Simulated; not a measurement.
# Run report: TlF, elastic-constant calculation (part 1 of 2)

System: TlF (2 atoms in the cell).
Method: DFT, PBEsol, all-electron LAPW, scalar-relativistic; elastic constants from stresses of strained cells, no spin polarisation.

The structure derives from an entry of the Crystallography Open Database. It belongs to a series of runs on one base structure; here: ions clamped. Figures and captions count atoms from 1; the log counts them from 0 in places.

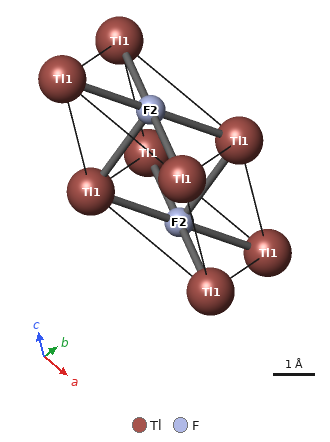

Fig. 1: The structure (ball-and-stick view of the reduced cell, seen slightly off an axis; atoms are numbered from 1 in the order of the input). Near neighbours in the crystal (not all of them lie inside the picture): Tl has 6 F at 2.76 to 2.77 Å; F has 6 Tl at 2.76 to 2.77 Å.

Input file:
```yaml
crystal:
  lattice:
    - [0.0, 2.76360552251, 2.76529251686]
    - [2.76076762304, 0.0, 2.76529251686]
    - [2.76076762304, 2.76360552251, 0.0]
  atoms:
    - { symbol: Tl, position: [0.0, 0.0, 0.0] }
    - { symbol: F, position: [0.5, 0.5, 0.5] }
kpoints:
  mp_grid: { grid: [8, 8, 8] }
scf:
  occupations: { method: fixed }
hamiltonian:
  xc: pbesol
  pseudopotentials: { kind: all_electron, lapw: { basis_error: 0.0005 } }
elastic:
  mode: clamped_ion
  stencil: two_point
  amplitude: 0.008
```

Run on 1 thread of Arm Neoverse V2, 24 GiB of memory available, shared host.

Launched with:
```bash
dft run input.yaml --threads 1 --pin off --max-ram 2560MiB --backend cpu --events-out ev --progress --plain --runs-dir out
```

Output:
```
LAPW: plane waves up to 8.181 Å⁻¹, error target 5.0e-4 eV per atom; small_component_spin mean_spin; F in spheres of 1.204 Å, 7 of its electrons in bands, Dirac shells []; Tl in spheres of 1.474 Å, 35 of its electrons in bands, Dirac shells [] (how accurate: hamiltonian.pseudopotentials.lapw.basis_error, Limitations)
Engine: dft, aarch64-unknown-linux-gnu
Pseudopotentials: kind: all_electron
Pseudopotential: Tl, LAPW, valence charge 35, lapw/all_electron/scalar/gaussian/Tl, Koelling and Harmon's equation, gaussian nucleus
Pseudopotential: F, LAPW, valence charge 7, lapw/all_electron/scalar/gaussian/F, Koelling and Harmon's equation, gaussian nucleus
Functional definition: PBEsol
  exchange = pbesol_x
  correlation = pbesol_c
davidson cushion auto → on  (no smearing: the cushion is to keep the highest requested band from converging to the state above it; pin scf.eigensolver.cushion to override)
Crystal: 2 atoms, lattice volume = 42.197 Å³
Basis set: ecut = 254.9828028501008 eV, 387 PW (Γ), exchange–correlation at level 2
Bands: 26, of which v1, the nominal top of the filled ones, is band 21 counted from 1 (20 counted from 0)
Symmetry: 8 space group operations
Space group: Fmmm (ITA 69), of the structure as read, at distance tolerance 3.5e-5 Å
k-points: 95 of 512
Non-local potential: Tl, projectors of the file, none
Non-local potential: F, projectors of the file, none
Initial density: superposition of atomic densities (chi_scale 0.1, normalization cell, long waves kept (reshape's long-wave potential 0.01 eV rms))
Initial wavefunctions: plane waves of lowest kinetic energy (no species holds an atomic orbital)
Functional: x = pbesol(κ = 0.804, μ = 0.12345679012345678), c = pbesol(β = 0.046)
iter 1 solved again at ethr=2.90e-3 eV; its pass at ethr=1.00e-1 eV (dr2=1.22e0 eV) is discarded
SCF iter   1: F=—  HF=-553340.251621 eV  |F-HF|=—  |Δ(HF+E_count)|=         —  Δρ=4.01e-2  dr2=1.22e0  ethr=2.90e-3  ⟨swp⟩=2.0  Hψ=15240  notcnv=0
preconditioner: auto → none  [insulator: Δε(μ)=3.011 eV  Ē_g=17.366 eV  n_scr=14 (ndim 8)  ℏωp=25.6 eV  f_vac=0.108  ε∞_Penn≈3.2]
iter 2 solved again at ethr=2.72e-4 eV; its pass at ethr=2.90e-3 eV (dr2=1.14e-1 eV) is discarded
SCF iter   2: F=—  HF=-553339.617825 eV  |F-HF|=—  |Δ(HF+E_count)|=   6.34e-1  Δρ=1.45e-2  dr2=1.14e-1  ethr=2.72e-4  ⟨swp⟩=2.0  Hψ=13728  notcnv=0  defer=1
SCF iter   3: F=—  HF=-553339.113398 eV  |F-HF|=—  |Δ(HF+E_count)|=   5.04e-1  Δρ=1.03e-2  dr2=8.40e-2  ethr=2.72e-4  ⟨swp⟩=3.0  Hψ=8358  notcnv=0
SCF iter   4: F=—  HF=-553339.100168 eV  |F-HF|=—  |Δ(HF+E_count)|=   1.32e-2  Δρ=5.02e-3  dr2=1.82e-2  ethr=2.00e-4  ⟨swp⟩=3.0  Hψ=7337  notcnv=0
SCF iter   5: F=—  HF=-553339.084724 eV  |F-HF|=—  |Δ(HF+E_count)|=   1.54e-2  Δρ=1.79e-3  dr2=2.32e-3  ethr=4.33e-5  ⟨swp⟩=2.0  Hψ=7510  notcnv=0
SCF iter   6: F=—  HF=-553339.082398 eV  |F-HF|=—  |Δ(HF+E_count)|=   2.33e-3  Δρ=2.47e-4  dr2=4.37e-5  ethr=5.52e-6  ⟨swp⟩=2.6  Hψ=7578  notcnv=0
SCF iter   7: F=—  HF=-553339.082348 eV  |F-HF|=—  |Δ(HF+E_count)|=   5.00e-5  Δρ=6.61e-5  dr2=3.11e-6  ethr=1.04e-7  ⟨swp⟩=3.0  Hψ=7666  notcnv=0
SCF iter   8: F=—  HF=-553339.082346 eV  |F-HF|=—  |Δ(HF+E_count)|=   1.23e-6  Δρ=1.32e-5  dr2=1.32e-7  ethr=7.40e-9  ⟨swp⟩=2.2  Hψ=7538  notcnv=0
SCF iter   9: F=—  HF=-553339.082346 eV  |F-HF|=—  |Δ(HF+E_count)|=   1.13e-7  Δρ=6.83e-7  dr2=1.31e-10  ethr=3.14e-10  ⟨swp⟩=3.0  Hψ=7755  notcnv=0
SCF iter  10: F=—  HF=-553339.082346 eV  |F-HF|=—  |Δ(HF+E_count)|=  4.66e-10  Δρ=1.48e-7  dr2=1.06e-11  ethr=2.23e-12 (applied; sched 1.00e-12)  ⟨swp⟩=3.0  Hψ=8091  notcnv=0
SCF iter  11: F=-553339.082346 eV  HF=-553339.082346 eV  |F-HF|=5.82e-10  |Δ(HF+E_count)|=  2.33e-10  Δρ=3.92e-9  dr2=6.72e-15  ethr=2.02e-12 (applied; sched 1.00e-12)  ⟨swp⟩=2.0  Hψ=7505  notcnv=0
SCF 1 converged in 11 iterations: F = -553339.082346 eV  dr2 = 6.72e-15
Crystal: 2 atoms, lattice volume = 41.859 Å³
Basis set: ecut = 256.35184213324135 eV, 387 PW (Γ), exchange–correlation at level 2
Initial density: handed on by an earlier stage of this run
Initial wavefunctions: plane waves of lowest kinetic energy (no species holds an atomic orbital; no wavefunctions were taken with the density)
iter 1 solved again at ethr=1.66e-7 eV; its pass at ethr=1.00e-1 eV (dr2=6.96e-5 eV) is discarded
SCF iter   1: F=—  HF=-553339.081716 eV  |F-HF|=—  |Δ(HF+E_count)|=         —  Δρ=3.08e-4  dr2=7.19e-5  ethr=1.66e-7  ⟨swp⟩=4.9  Hψ=20213  notcnv=0
preconditioner: auto → none  [insulator: Δε(μ)=1.793 eV  Ē_g=16.772 eV  n_scr=14 (ndim 8)  ℏωp=25.7 eV  f_vac=0.211  ε∞_Penn≈3.3]
SCF iter   2: F=—  HF=-553339.081703 eV  |F-HF|=—  |Δ(HF+E_count)|=   1.37e-5  Δρ=1.26e-4  dr2=7.90e-6  ethr=1.66e-7  ⟨swp⟩=3.0  Hψ=8154  notcnv=0
SCF iter   3: F=—  HF=-553339.081670 eV  |F-HF|=—  |Δ(HF+E_count)|=   3.29e-5  Δρ=6.34e-5  dr2=2.83e-6  ethr=1.88e-8  ⟨swp⟩=3.0  Hψ=8284  notcnv=0
iter 4 solved again at ethr=4.65e-11 eV; its pass at ethr=6.75e-9 eV (dr2=1.95e-8 eV) is discarded
SCF iter   4: F=—  HF=-553339.081671 eV  |F-HF|=—  |Δ(HF+E_count)|=   1.56e-6  Δρ=6.37e-6  dr2=1.95e-8  ethr=4.65e-11  ⟨swp⟩=2.6  Hψ=13261  notcnv=0
SCF iter   5: F=—  HF=-553339.081671 eV  |F-HF|=—  |Δ(HF+E_count)|=   2.93e-8  Δρ=1.19e-6  dr2=3.28e-10  ethr=4.65e-11  ⟨swp⟩=3.0  Hψ=8004  notcnv=0
SCF iter   6: F=—  HF=-553339.081671 eV  |F-HF|=—  |Δ(HF+E_count)|=  6.98e-10  Δρ=2.84e-7  dr2=2.83e-11  ethr=2.25e-12 (applied; sched 1.00e-12)  ⟨swp⟩=3.0  Hψ=8192  notcnv=0
SCF iter   7: F=—  HF=-553339.081671 eV  |F-HF|=—  |Δ(HF+E_count)|=  1.16e-10  Δρ=5.90e-8  dr2=1.53e-12  ethr=2.05e-12 (applied; sched 1.00e-12)  ⟨swp⟩=2.0  Hψ=7508  notcnv=0
SCF iter   8: F=-553339.081671 eV  HF=-553339.081671 eV  |F-HF|=0.00e0  |Δ(HF+E_count)|=  5.82e-10  Δρ=6.09e-9  dr2=1.65e-14  ethr=2.02e-12 (applied; sched 1.00e-12)  ⟨swp⟩=2.0  Hψ=7505  notcnv=0
SCF 2 converged in 8 iterations: F = -553339.081671 eV  dr2 = 1.65e-14
Crystal: 2 atoms, lattice volume = 42.534 Å³
Basis set: ecut = 253.63189662299456 eV, 387 PW (Γ), exchange–correlation at level 2
iter 1 solved again at ethr=1.74e-7 eV; its pass at ethr=1.00e-1 eV (dr2=7.30e-5 eV) is discarded
SCF iter   1: F=—  HF=-553339.081924 eV  |F-HF|=—  |Δ(HF+E_count)|=         —  Δρ=3.00e-4  dr2=7.01e-5  ethr=1.74e-7  ⟨swp⟩=4.9  Hψ=20204  notcnv=0
preconditioner: auto → none  [insulator: Δε(μ)=1.871 eV  Ē_g=16.690 eV  n_scr=14 (ndim 8)  ℏωp=25.5 eV  f_vac=0.213  ε∞_Penn≈3.3]
SCF iter   2: F=—  HF=-553339.081911 eV  |F-HF|=—  |Δ(HF+E_count)|=   1.32e-5  Δρ=1.26e-4  dr2=8.26e-6  ethr=1.67e-7  ⟨swp⟩=3.0  Hψ=8158  notcnv=0
SCF iter   3: F=—  HF=-553339.081877 eV  |F-HF|=—  |Δ(HF+E_count)|=   3.36e-5  Δρ=6.14e-5  dr2=2.73e-6  ethr=1.97e-8  ⟨swp⟩=3.0  Hψ=8278  notcnv=0
iter 4 solved again at ethr=3.77e-11 eV; its pass at ethr=6.51e-9 eV (dr2=1.58e-8 eV) is discarded
SCF iter   4: F=—  HF=-553339.081879 eV  |F-HF|=—  |Δ(HF+E_count)|=   1.58e-6  Δρ=5.86e-6  dr2=1.59e-8  ethr=3.77e-11  ⟨swp⟩=3.0  Hψ=13388  notcnv=0
SCF iter   5: F=—  HF=-553339.081879 eV  |F-HF|=—  |Δ(HF+E_count)|=   2.57e-8  Δρ=1.18e-6  dr2=3.56e-10  ethr=3.77e-11  ⟨swp⟩=3.0  Hψ=8058  notcnv=0
SCF iter   6: F=—  HF=-553339.081879 eV  |F-HF|=—  |Δ(HF+E_count)|=   3.14e-9  Δρ=2.47e-7  dr2=2.55e-11  ethr=2.26e-12 (applied; sched 1.00e-12)  ⟨swp⟩=3.0  Hψ=8221  notcnv=0
SCF iter   7: F=—  HF=-553339.081879 eV  |F-HF|=—  |Δ(HF+E_count)|=   1.05e-9  Δρ=6.00e-8  dr2=1.69e-12  ethr=2.05e-12 (applied; sched 1.00e-12)  ⟨swp⟩=2.0  Hψ=7506  notcnv=0
SCF iter   8: F=-553339.081879 eV  HF=-553339.081879 eV  |F-HF|=5.82e-10  |Δ(HF+E_count)|=  1.16e-10  Δρ=9.48e-9  dr2=4.53e-14  ethr=2.03e-12 (applied; sched 1.00e-12)  ⟨swp⟩=2.0  Hψ=7505  notcnv=0
SCF 3 converged in 8 iterations: F = -553339.081879 eV  dr2 = 4.53e-14
iter 1 solved again at ethr=1.66e-7 eV; its pass at ethr=1.00e-1 eV (dr2=6.98e-5 eV) is discarded
SCF iter   1: F=—  HF=-553339.081816 eV  |F-HF|=—  |Δ(HF+E_count)|=         —  Δρ=3.07e-4  dr2=7.17e-5  ethr=1.66e-7  ⟨swp⟩=5.0  Hψ=20227  notcnv=0
SCF iter   2: F=—  HF=-553339.081802 eV  |F-HF|=—  |Δ(HF+E_count)|=   1.37e-5  Δρ=1.26e-4  dr2=7.95e-6  ethr=1.66e-7  ⟨swp⟩=3.0  Hψ=8151  notcnv=0
SCF iter   3: F=—  HF=-553339.081769 eV  |F-HF|=—  |Δ(HF+E_count)|=   3.30e-5  Δρ=6.32e-5  dr2=2.81e-6  ethr=1.89e-8  ⟨swp⟩=3.0  Hψ=8284  notcnv=0
iter 4 solved again at ethr=4.56e-11 eV; its pass at ethr=6.69e-9 eV (dr2=1.91e-8 eV) is discarded
SCF iter   4: F=—  HF=-553339.081771 eV  |F-HF|=—  |Δ(HF+E_count)|=   1.57e-6  Δρ=6.32e-6  dr2=1.92e-8  ethr=4.56e-11  ⟨swp⟩=2.7  Hψ=13266  notcnv=0
SCF iter   5: F=—  HF=-553339.081771 eV  |F-HF|=—  |Δ(HF+E_count)|=   2.82e-8  Δρ=1.17e-6  dr2=3.19e-10  ethr=4.56e-11  ⟨swp⟩=3.0  Hψ=8011  notcnv=0
SCF iter   6: F=—  HF=-553339.081771 eV  |F-HF|=—  |Δ(HF+E_count)|=  3.49e-10  Δρ=2.76e-7  dr2=2.73e-11  ethr=2.25e-12 (applied; sched 1.00e-12)  ⟨swp⟩=3.0  Hψ=8190  notcnv=0
SCF iter   7: F=—  HF=-553339.081771 eV  |F-HF|=—  |Δ(HF+E_count)|=   1.51e-9  Δρ=5.91e-8  dr2=1.55e-12  ethr=2.05e-12 (applied; sched 1.00e-12)  ⟨swp⟩=2.0  Hψ=7506  notcnv=0
SCF iter   8: F=-553339.081771 eV  HF=-553339.081771 eV  |F-HF|=2.33e-10  |Δ(HF+E_count)|=    0.00e0  Δρ=6.35e-9  dr2=1.80e-14  ethr=2.02e-12 (applied; sched 1.00e-12)  ⟨swp⟩=2.0  Hψ=7505  notcnv=0
SCF 4 converged in 8 iterations: F = -553339.081771 eV  dr2 = 1.80e-14
iter 1 solved again at ethr=1.73e-7 eV; its pass at ethr=1.00e-1 eV (dr2=7.26e-5 eV) is discarded
SCF iter   1: F=—  HF=-553339.081838 eV  |F-HF|=—  |Δ(HF+E_count)|=         —  Δρ=3.00e-4  dr2=6.99e-5  ethr=1.73e-7  ⟨swp⟩=4.9  Hψ=20193  notcnv=0
SCF iter   2: F=—  HF=-553339.081824 eV  |F-HF|=—  |Δ(HF+E_count)|=   1.32e-5  Δρ=1.27e-4  dr2=8.31e-6  ethr=1.66e-7  ⟨swp⟩=3.0  Hψ=8158  notcnv=0
SCF iter   3: F=—  HF=-553339.081791 eV  |F-HF|=—  |Δ(HF+E_count)|=   3.36e-5  Δρ=6.12e-5  dr2=2.71e-6  ethr=1.98e-8  ⟨swp⟩=3.0  Hψ=8278  notcnv=0
iter 4 solved again at ethr=3.70e-11 eV; its pass at ethr=6.46e-9 eV (dr2=1.56e-8 eV) is discarded
SCF iter   4: F=—  HF=-553339.081792 eV  |F-HF|=—  |Δ(HF+E_count)|=   1.58e-6  Δρ=5.82e-6  dr2=1.56e-8  ethr=3.70e-11  ⟨swp⟩=3.0  Hψ=13388  notcnv=0
SCF iter   5: F=—  HF=-553339.081792 eV  |F-HF|=—  |Δ(HF+E_count)|=   2.55e-8  Δρ=1.17e-6  dr2=3.49e-10  ethr=3.70e-11  ⟨swp⟩=3.0  Hψ=8070  notcnv=0
SCF iter   6: F=—  HF=-553339.081792 eV  |F-HF|=—  |Δ(HF+E_count)|=   3.49e-9  Δρ=2.39e-7  dr2=2.43e-11  ethr=2.26e-12 (applied; sched 1.00e-12)  ⟨swp⟩=3.0  Hψ=8218  notcnv=0
SCF iter   7: F=—  HF=-553339.081792 eV  |F-HF|=—  |Δ(HF+E_count)|=  5.82e-10  Δρ=6.00e-8  dr2=1.70e-12  ethr=2.05e-12 (applied; sched 1.00e-12)  ⟨swp⟩=2.0  Hψ=7506  notcnv=0
SCF iter   8: F=-553339.081792 eV  HF=-553339.081792 eV  |F-HF|=5.82e-10  |Δ(HF+E_count)|=  3.49e-10  Δρ=9.77e-9  dr2=4.82e-14  ethr=2.03e-12 (applied; sched 1.00e-12)  ⟨swp⟩=2.0  Hψ=7505  notcnv=0
SCF 5 converged in 8 iterations: F = -553339.081792 eV  dr2 = 4.82e-14
Basis set: ecut = 256.35184213324146 eV, 387 PW (Γ), exchange–correlation at level 2
iter 1 solved again at ethr=1.67e-7 eV; its pass at ethr=1.00e-1 eV (dr2=7.00e-5 eV) is discarded
SCF iter   1: F=—  HF=-553339.081874 eV  |F-HF|=—  |Δ(HF+E_count)|=         —  Δρ=3.07e-4  dr2=7.16e-5  ethr=1.67e-7  ⟨swp⟩=5.0  Hψ=20227  notcnv=0
SCF iter   2: F=—  HF=-553339.081861 eV  |F-HF|=—  |Δ(HF+E_count)|=   1.37e-5  Δρ=1.27e-4  dr2=7.98e-6  ethr=1.67e-7  ⟨swp⟩=3.0  Hψ=8151  notcnv=0
SCF iter   3: F=—  HF=-553339.081828 eV  |F-HF|=—  |Δ(HF+E_count)|=   3.30e-5  Δρ=6.31e-5  dr2=2.80e-6  ethr=1.90e-8  ⟨swp⟩=3.0  Hψ=8283  notcnv=0
iter 4 solved again at ethr=4.50e-11 eV; its pass at ethr=6.66e-9 eV (dr2=1.89e-8 eV) is discarded
SCF iter   4: F=—  HF=-553339.081829 eV  |F-HF|=—  |Δ(HF+E_count)|=   1.58e-6  Δρ=6.29e-6  dr2=1.89e-8  ethr=4.50e-11  ⟨swp⟩=2.8  Hψ=13272  notcnv=0
SCF iter   5: F=—  HF=-553339.081829 eV  |F-HF|=—  |Δ(HF+E_count)|=   2.84e-8  Δρ=1.16e-6  dr2=3.15e-10  ethr=4.50e-11  ⟨swp⟩=3.0  Hψ=8014  notcnv=0
SCF iter   6: F=—  HF=-553339.081829 eV  |F-HF|=—  |Δ(HF+E_count)|=  3.49e-10  Δρ=2.72e-7  dr2=2.68e-11  ethr=2.25e-12 (applied; sched 1.00e-12)  ⟨swp⟩=3.0  Hψ=8191  notcnv=0
SCF iter   7: F=—  HF=-553339.081829 eV  |F-HF|=—  |Δ(HF+E_count)|=   1.40e-9  Δρ=5.93e-8  dr2=1.56e-12  ethr=2.05e-12 (applied; sched 1.00e-12)  ⟨swp⟩=2.0  Hψ=7507  notcnv=0
SCF iter   8: F=-553339.081829 eV  HF=-553339.081829 eV  |F-HF|=2.33e-10  |Δ(HF+E_count)|=  4.66e-10  Δρ=6.49e-9  dr2=1.89e-14  ethr=2.02e-12 (applied; sched 1.00e-12)  ⟨swp⟩=2.0  Hψ=7505  notcnv=0
SCF 6 converged in 8 iterations: F = -553339.081829 eV  dr2 = 1.89e-14
iter 1 solved again at ethr=1.72e-7 eV; its pass at ethr=1.00e-1 eV (dr2=7.22e-5 eV) is discarded
SCF iter   1: F=—  HF=-553339.081787 eV  |F-HF|=—  |Δ(HF+E_count)|=         —  Δρ=2.99e-4  dr2=6.98e-5  ethr=1.72e-7  ⟨swp⟩=4.9  Hψ=20194  notcnv=0
SCF iter   2: F=—  HF=-553339.081774 eV  |F-HF|=—  |Δ(HF+E_count)|=   1.31e-5  Δρ=1.27e-4  dr2=8.33e-6  ethr=1.66e-7  ⟨swp⟩=3.0  Hψ=8159  notcnv=0
SCF iter   3: F=—  HF=-553339.081740 eV  |F-HF|=—  |Δ(HF+E_count)|=   3.37e-5  Δρ=6.10e-5  dr2=2.70e-6  ethr=1.98e-8  ⟨swp⟩=3.0  Hψ=8275  notcnv=0
iter 4 solved again at ethr=3.66e-11 eV; its pass at ethr=6.43e-9 eV (dr2=1.54e-8 eV) is discarded
SCF iter   4: F=—  HF=-553339.081742 eV  |F-HF|=—  |Δ(HF+E_count)|=   1.58e-6  Δρ=5.79e-6  dr2=1.54e-8  ethr=3.66e-11  ⟨swp⟩=3.0  Hψ=13383  notcnv=0
SCF iter   5: F=—  HF=-553339.081742 eV  |F-HF|=—  |Δ(HF+E_count)|=   2.63e-8  Δρ=1.16e-6  dr2=3.46e-10  ethr=3.66e-11  ⟨swp⟩=3.0  Hψ=8073  notcnv=0
SCF iter   6: F=—  HF=-553339.081742 eV  |F-HF|=—  |Δ(HF+E_count)|=   2.56e-9  Δρ=2.34e-7  dr2=2.36e-11  ethr=2.26e-12 (applied; sched 1.00e-12)  ⟨swp⟩=3.0  Hψ=8214  notcnv=0
SCF iter   7: F=—  HF=-553339.081742 eV  |F-HF|=—  |Δ(HF+E_count)|=    0.00e0  Δρ=6.00e-8  dr2=1.70e-12  ethr=2.03e-12 (applied; sched 1.00e-12)  ⟨swp⟩=2.0  Hψ=7505  notcnv=0
SCF iter   8: F=-553339.081742 eV  HF=-553339.081742 eV  |F-HF|=3.49e-10  |Δ(HF+E_count)|=  2.33e-10  Δρ=9.93e-9  dr2=4.99e-14  ethr=2.03e-12 (applied; sched 1.00e-12)  ⟨swp⟩=2.0  Hψ=7505  notcnv=0
SCF 7 converged in 8 iterations: F = -553339.081742 eV  dr2 = 4.99e-14
Crystal: 2 atoms, lattice volume = 42.196 Å³
Basis set: ecut = 254.9855227029293 eV, 387 PW (Γ), exchange–correlation at level 2
Symmetry: 4 space group operations
k-points: 150 of 512
iter 1 solved again at ethr=6.67e-9 eV; its pass at ethr=1.00e-1 eV (dr2=2.80e-6 eV) is discarded
SCF iter   1: F=—  HF=-553339.082299 eV  |F-HF|=—  |Δ(HF+E_count)|=         —  Δρ=6.93e-5  dr2=2.48e-6  ethr=6.67e-9  ⟨swp⟩=6.2  Hψ=35153  notcnv=0
preconditioner: auto → none  [insulator: Δε(μ)=1.821 eV  Ē_g=16.730 eV  n_scr=14 (ndim 8)  ℏωp=25.6 eV  f_vac=0.212  ε∞_Penn≈3.3]
SCF iter   2: F=—  HF=-553339.082302 eV  |F-HF|=—  |Δ(HF+E_count)|=   3.20e-6  Δρ=3.54e-5  dr2=5.54e-7  ethr=5.90e-9  ⟨swp⟩=3.0  Hψ=12423  notcnv=0
iter 3 solved again at ethr=4.70e-12 eV; its pass at ethr=1.32e-9 eV (dr2=1.97e-9 eV) is discarded
SCF iter   3: F=—  HF=-553339.082302 eV  |F-HF|=—  |Δ(HF+E_count)|=   6.28e-7  Δρ=3.03e-6  dr2=1.97e-9  ethr=4.70e-12  ⟨swp⟩=3.0  Hψ=22279  notcnv=0
SCF iter   4: F=—  HF=-553339.082302 eV  |F-HF|=—  |Δ(HF+E_count)|=   6.05e-9  Δρ=6.85e-7  dr2=2.62e-10  ethr=4.69e-12  ⟨swp⟩=3.8  Hψ=13611  notcnv=0
SCF iter   5: F=—  HF=-553339.082302 eV  |F-HF|=—  |Δ(HF+E_count)|=  2.33e-10  Δρ=1.92e-7  dr2=2.03e-11  ethr=2.13e-12 (applied; sched 1.00e-12)  ⟨swp⟩=2.5  Hψ=11960  notcnv=0
SCF iter   6: F=—  HF=-553339.082302 eV  |F-HF|=—  |Δ(HF+E_count)|=  2.33e-10  Δρ=6.32e-8  dr2=9.18e-13  ethr=2.02e-12 (applied; sched 1.00e-12)  ⟨swp⟩=2.0  Hψ=11850  notcnv=0
SCF iter   7: F=—  HF=-553339.082302 eV  |F-HF|=—  |Δ(HF+E_count)|=    0.00e0  Δρ=2.01e-8  dr2=7.19e-14  ethr=2.02e-12 (applied; sched 1.00e-12)  ⟨swp⟩=2.0  Hψ=11850  notcnv=0
SCF iter   8: F=-553339.082302 eV  HF=-553339.082302 eV  |F-HF|=2.33e-10  |Δ(HF+E_count)|=  5.82e-10  Δρ=3.59e-9  dr2=2.90e-15  ethr=2.02e-12 (applied; sched 1.00e-12)  ⟨swp⟩=2.0  Hψ=11850  notcnv=0
SCF 8 converged in 8 iterations: F = -553339.082302 eV  dr2 = 2.90e-15
iter 1 solved again at ethr=7.39e-9 eV; its pass at ethr=1.00e-1 eV (dr2=3.11e-6 eV) is discarded
```

Run time: the PBEsol elastic-constant run behind this (2 atoms in its input) took 5.1 min (wall time) on one thread of Arm Neoverse V2. The machine was shared, so the time is rough. The program was a development build.
